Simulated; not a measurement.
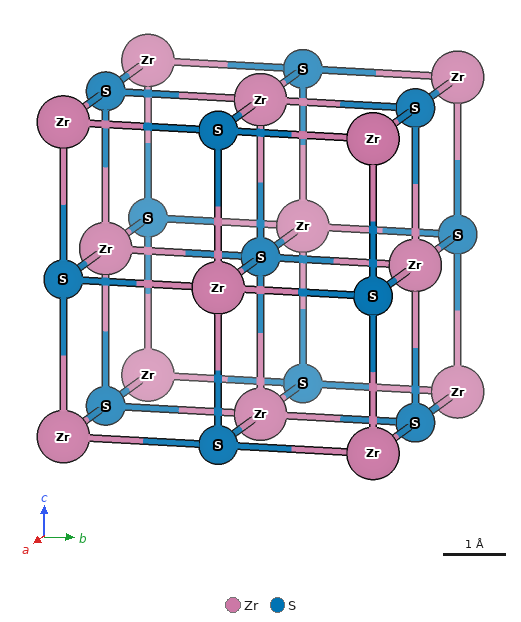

The structure (ball-and-stick view of the cell 4 times as large as that of the calculation, set on its symmetry axes, seen slightly off an axis). An atom can appear more than once, as a periodic image. Near neighbours in the periodic cell (some may lie outside the picture): Zr has 6 S at 2.62 Å; S has 6 Zr at 2.62 Å.

ZrS: single-point calculation

System: ZrS (Fm-3m, 2 atoms in the cell).
Method: DFT PBEsol, spin-orbit coupling, plane waves, PAW.

The structure derives from an entry of the Crystallography Open Database. It belongs to a series of runs on one base structure; here: spin orbit: on.

The input
```yaml
crystal:
  lattice:
    - [0.0, 2.625, 2.625]
    - [2.625, 0.0, 2.625]
    - [2.625, 2.625, 0.0]
  atoms:
    - { symbol: Zr, position: [0.0, 0.0, 0.0] }
    - { symbol: S, position: [0.5, 0.5, 0.5] }
basis:
  ecutwfc: 420
kpoints:
  mp_grid: { grid: [14, 14, 14] }
hamiltonian:
  xc: pbesol
scf:
  occupations: { method: gaussian, width: 0.1 }
output:
  forces: true
  stress: true
  eigenvalues: true
  populations: true
magnetization:
  noncollinear: true
  spin_orbit: true
```

Launched with:
```bash
dft run input.yaml --threads 1 --pin off --max-ram 2560MiB --backend cpu --events-out ev --progress --plain --runs-dir out
```

Output
```
Engine: dft, x86_64-unknown-linux-gnu
Pseudopotentials: kind: paw_fr
Pseudopotential: Zr, paw_fr, valence charge 12, recommended cutoff 420 eV (normal), Zr.paw#standard-fr
Pseudopotential: S, paw_fr, valence charge 6, recommended cutoff 420 eV (normal), S.paw#standard-fr
Functional definition: PBEsol
  exchange = pbesol_x
  correlation = pbesol_c
non-collinear run that drives no moment, with spin-orbit: no starting moment large enough to seed its density (crystal.atoms[].spin), no starting occupations that ask for one, no magnetisation constraint and no magnetic field, so the semilocal B_xc is pinned to zero
Crystal: 2 atoms, lattice volume = 36.176 Å³
Basis set: ecut = 420 eV, 725 PW (Γ), exchange–correlation on 50×50×50 points (8 copies of the dense FFT grid, shifted against one another)
Bands: 26, of which v1, the nominal top of the filled ones, is band 18 counted from 1 (17 counted from 0)
Symmetry: 48 space group operations + 48 with time reversal
Magnetic group: BNS 225.117 (UNI 1619), of the structure as read, at distance tolerance 3.3e-5 Å
k-points: 104 of 2744
Projection manifold: j_resolved (fully-relativistic pseudo-atomic orbitals)
Non-local potential: Zr, projectors of the file, l = 0: 3, l = 1: 4, l = 2: 4, l = 3: 4
Non-local potential: S, projectors of the file, l = 0: 2, l = 1: 4, l = 2: 4
PAW form: soft (Blöchl's): semilocal exchange-correlation on the pseudo side does not see the compensation charge
PAW frozen core: Zr, regenerated for the run's functional, and the local potential with it (the file was generated under x = pbe(κ = 0.804, μ = 0.2195149727645171), c = pbe(β = 0.06672455060314922))
PAW frozen core: S, regenerated for the run's functional, and the local potential with it (the file was generated under x = pbe(κ = 0.804, μ = 0.2195149727645171), c = pbe(β = 0.06672455060314922))
PAW one-centre angular grid: Zr, 590 points (default); XC on 64 Gauss nodes
PAW one-centre angular grid: S, 110 points (default); XC on 64 Gauss nodes
Initial density: superposition of atomic densities (chi_scale 0.1, normalization cell, long waves kept (reshape's long-wave potential 0.00 eV rms))
Initial wavefunctions: pseudopotential atomic-orbital guess
Functional: x = pbesol(κ = 0.804, μ = 0.12345679012345678), c = pbesol(β = 0.046)
SCF iter   1: F=—  HF=-5017.512765 eV  |F-HF|=—  |Δ(HF+E_count)|=         —  Δρ=2.89e-2  dr2=3.64e-1  dr2_m=0.00e0 (ungated)  ethr=3.10e-3  |M|=0.00e0 ∫|m|=0.00e0 μB  |m|>n=0.0e0 m-floor=0.0e0 τ_xc=0.0e0  β_m=0.30  ⟨swp⟩=7.9  Hψ=16117  notcnv=0  defer=98
automatic band count: the SCF goes on with 34 bands, as 26 were too few: the levels above may hold too much charge
preconditioner: auto → Kerker (q_TF=auto, 2.429 Å⁻¹)  [metal: Δε(μ)=0.012 eV  Ē_g=11.179 eV  σ=0.100 eV  W_gap=0.07  n_scr=14 (ndim 8)  ℏωp=19.5 eV  f_vac=0.000  D(μ)=1.48/eV (n_scr^D=14)]
spin=Noncollinear: Kerker preconditioning applied to the charge; magnetization (m_x, m_y, m_z) channels mix plain (no charge-response kernel on spin).
SCF iter   2: F=—  HF=-5017.449254 eV  |F-HF|=—  |Δ(HF+E_count)|=   6.35e-2  Δρ=1.89e-2  dr2=1.38e-1  dr2_m=0.00e0 (ungated)  ethr=2.02e-3  |M|=0.00e0 ∫|m|=0.00e0 μB  |m|>n=0.0e0 m-floor=0.0e0 τ_xc=0.0e0  β_m=0.55  ⟨swp⟩=1.2  Hψ=2214  notcnv=0  defer=334
SCF iter   3: F=—  HF=-5017.411538 eV  |F-HF|=—  |Δ(HF+E_count)|=   3.77e-2  Δρ=3.34e-3  dr2=2.12e-3  dr2_m=0.00e0 (ungated)  ethr=7.69e-4  |M|=0.00e0 ∫|m|=0.00e0 μB  |m|>n=0.0e0 m-floor=0.0e0 τ_xc=0.0e0  β_m=0.78  ⟨swp⟩=2.0  Hψ=2200  notcnv=0  defer=808
SCF iter   4: F=—  HF=-5017.411103 eV  |F-HF|=—  |Δ(HF+E_count)|=   4.35e-4  Δρ=6.19e-4  dr2=1.77e-4  dr2_m=0.00e0 (ungated)  ethr=1.18e-5  |M|=0.00e0 ∫|m|=0.00e0 μB  |m|>n=0.0e0 m-floor=0.0e0 τ_xc=0.0e0  β_m=0.89  ⟨swp⟩=1.4  Hψ=1784  notcnv=0  defer=824
SCF iter   5: F=—  HF=-5017.411070 eV  |F-HF|=—  |Δ(HF+E_count)|=   3.33e-5  Δρ=1.29e-4  dr2=5.81e-6  dr2_m=0.00e0 (ungated)  ethr=9.84e-7  |M|=0.00e0 ∫|m|=0.00e0 μB  |m|>n=0.0e0 m-floor=0.0e0 τ_xc=0.0e0  β_m=0.94  ⟨swp⟩=2.2  Hψ=1874  notcnv=0  defer=824
SCF iter   6: F=—  HF=-5017.411071 eV  |F-HF|=—  |Δ(HF+E_count)|=   1.43e-6  Δρ=3.25e-5  dr2=5.30e-7  dr2_m=0.00e0 (ungated)  ethr=3.23e-8  |M|=0.00e0 ∫|m|=0.00e0 μB  |m|>n=0.0e0 m-floor=0.0e0 τ_xc=0.0e0  β_m=0.97  ⟨swp⟩=1.6  Hψ=1745  notcnv=0  defer=826
SCF iter   7: F=-5017.411071 eV  HF=-5017.411071 eV  |F-HF|=1.00e-9  |Δ(HF+E_count)|=   1.03e-7  Δρ=4.65e-6  dr2=5.44e-9  dr2_m=0.00e0 (ungated)  ethr=5.56e-10  |M|=0.00e0 ∫|m|=0.00e0 μB  |m|>n=0.0e0 m-floor=0.0e0 τ_xc=0.0e0  ⟨swp⟩=9.1  Hψ=9205  notcnv=0
SCF 1 converged in 7 iterations: F = -5017.411071 eV  dr2 = 5.44e-9
  greatest PAW one-centre occupation: 0.996 electrons in one spin orbital (limit 2), on the Zr atom at site 0 (counted from 0), in its partial waves of l = 0
SCF converged after 7 iterations
Magnetization: |M| = 0.0000 μB,  M = (+0.0000, +0.0000, +0.0000) μB
Absolute magnetization: 0.0000 μB (∫|m|)
  site 0: m = (+0.0000, +0.0000, +0.0000) μB, |m| = 0.0000 μB  (R = 1.08 Å)
  site 1: m = (+0.0000, +0.0000, +0.0000) μB, |m| = 0.0000 μB  (R = 1.08 Å)
Free energy (F): -5017.411071 eV
Harris-Foulkes:  -5017.411071 eV  (|F-HF|=1.00e-9)
Internal energy: -5017.403434 eV  (E = F + TS)
E sigma→0 (E₀):  -5017.407253 eV
Entropy (-TS):   -0.007637 eV (-3.818 meV/atom)
Fermi energy:    14.482409 eV
--- Per-component energies (eV) ---
  E_band       = -74.135627
  E_kinetic    = 443.537570
  E_local      = -699.971161  (includes V_loc(G=0)·N_el)
  E_nonlocal   = 109.572250
  E_hartree    = 219.869603
  E_xc         = -258.496517
  E_vxc        = -280.371001  (∫ρ·V_xc dr)
  E_paw        = -3485.164254  (= ΣΔE_a)
  E_vpaw       = -86.642207  (= ΣTr[D̂ρ^β])
  E_aug_tail   = 0.000025  (compensation charges beyond the density's cutoff)
  E_ewald      = -1346.979466
  E_core_change = 0.228516  (= ΣΔE_core)
  E_smearing   = -0.007637  (= −TS)
  E_closure    = 0.000000  (closes the sum)
  Σ components = -5017.411071   (vs F -5017.411071, Δ=0.00e0)
--- Forces (eV/Å), atoms counted from 1 ---
  atom   1  Zr    -0.00000000     0.00000000     0.00000000
  atom   2  S      0.00000000     0.00000000     0.00000000
  max |Σ_I F_I| component: 1.23e-30 eV/Å
--- Stress (GPa, compression-positive) ---
       -6.427210       0.000000       0.000000
        0.000000      -6.427210      -0.000000
        0.000000      -0.000000      -6.427210
  P = ⅓ Tr σ = -6.4272 GPa (-64.272 kbar)
--- Band table (eV; the first three rows and the last of 104) ---
  k-point 0: bands = ["-35.4018", "-35.4018", "-14.6124", "-14.6124", "-12.8404", "-12.8404", "-12.8404", "-12.8404", "-1.3363", "-1.3363", "10.8838", "10.8838", "11.0222", "11.0222", "11.0222", "11.0222", "13.0913", "13.0913", "13.0913", "13.0913", "13.1507", "13.1507", "13.7884", "13.7884", "13.7884", "13.7884", "16.2713", "16.2713", "21.6022", "21.6022", "26.5972", "26.5972", "26.5972", "26.5972"]
  k-point 1: bands = ["-35.4005", "-35.4005", "-14.6183", "-14.6183", "-12.8541", "-12.8541", "-12.8420", "-12.8420", "-1.2709", "-1.2709", "10.5457", "10.5457", "10.6966", "10.6966", "10.7491", "10.7491", "13.2191", "13.2191", "13.2209", "13.2209", "13.2910", "13.2910", "14.1330", "14.1330", "14.1339", "14.1339", "16.5757", "16.5757", "21.8203", "21.8203", "26.1685", "26.1685", "26.3602", "26.3602"]
  k-point 2: bands = ["-35.3969", "-35.3969", "-14.6351", "-14.6351", "-12.8918", "-12.8918", "-12.8466", "-12.8466", "-1.0833", "-1.0833", "9.7021", "9.7021", "10.1468", "10.1468", "10.1998", "10.1998", "13.4918", "13.4918", "13.5144", "13.5144", "13.5625", "13.5625", "14.9710", "14.9710", "14.9800", "14.9800", "17.3456", "17.3456", "22.3382", "22.3382", "25.3143", "25.3143", "25.6291", "25.6291"]
  k-point 103: bands = ["-35.3672", "-35.3672", "-14.7565", "-14.7565", "-13.0490", "-13.0490", "-12.9961", "-12.9961", "-0.1923", "-0.1923", "8.4348", "8.4348", "8.4540", "8.4540", "8.7194", "8.7194", "13.8839", "13.8839", "15.0963", "15.0963", "16.1658", "16.1658", "16.7965", "16.7965", "16.9237", "16.9237", "21.2683", "21.2683", "22.3064", "22.3064", "22.9393", "22.9393", "23.6174", "23.6174"]
--- Löwdin populations: 2 sites ---
  site symbol       q [e]
     0     Zr     11.7212
     1      S      6.1309
  spilling = 0.008214 (of n_electrons = 18.000000)
```

File populations.tsv
```
# site	symbol	l	j	q
# orbitals = lowdin
# n_electrons = 18.000000
# spilling = 0.008214
0	Zr	0_4S	0.5	1.965896
0	Zr	0_5S	0.5	0.463165
0	Zr	1_4P	0.5	1.996627
0	Zr	1_4P	1.5	3.992270
0	Zr	2_4D	1.5	1.351786
0	Zr	2_4D	2.5	1.951495
1	S	0_3S	0.5	1.593013
1	S	1_3P	0.5	1.517488
1	S	1_3P	1.5	3.020414
```

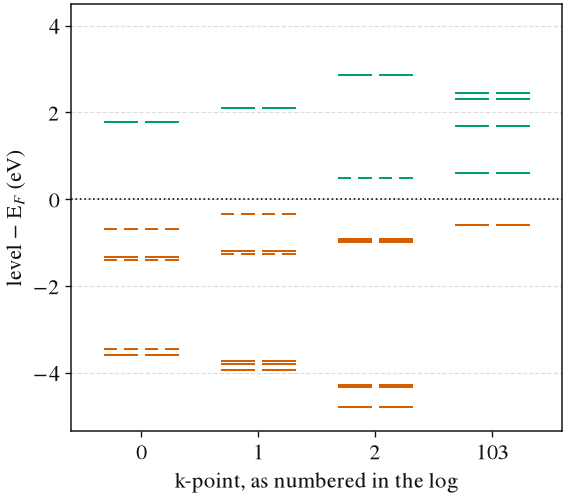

Kohn–Sham levels near the Fermi level (dotted) at the few k-points that the log prints; levels within 0.02 eV of each other stand side by side. The system is metallic on the full mesh.

Key numbers

| quantity | value |
| --- | --- |
| outcome | converged |
| space group (tolerance 0.01 Å) | Fm-3m (225) |
| electrons treated | 18 |
| free energy | −5017.4111 eV |
| Fermi energy | 14.482 eV |
| gap on the k-point mesh | none (metallic) |
| net moment of the cell | 0.00 μB |
| integrated absolute moment | 0.00 μB |
| pressure | −6.43 GPa |
| largest force (length of the vector) | under 0.001 eV/Å |
| hardware | 1 thread of Intel Xeon @ 2.50GHz (Skylake/Cascade Lake), 189 GiB of memory available, shared host |
| wall time | 39 s |
| peak memory | 0.56 GiB |

The cell is under a tension of 6.4 GPa at this level, so it is not at its equilibrium volume.
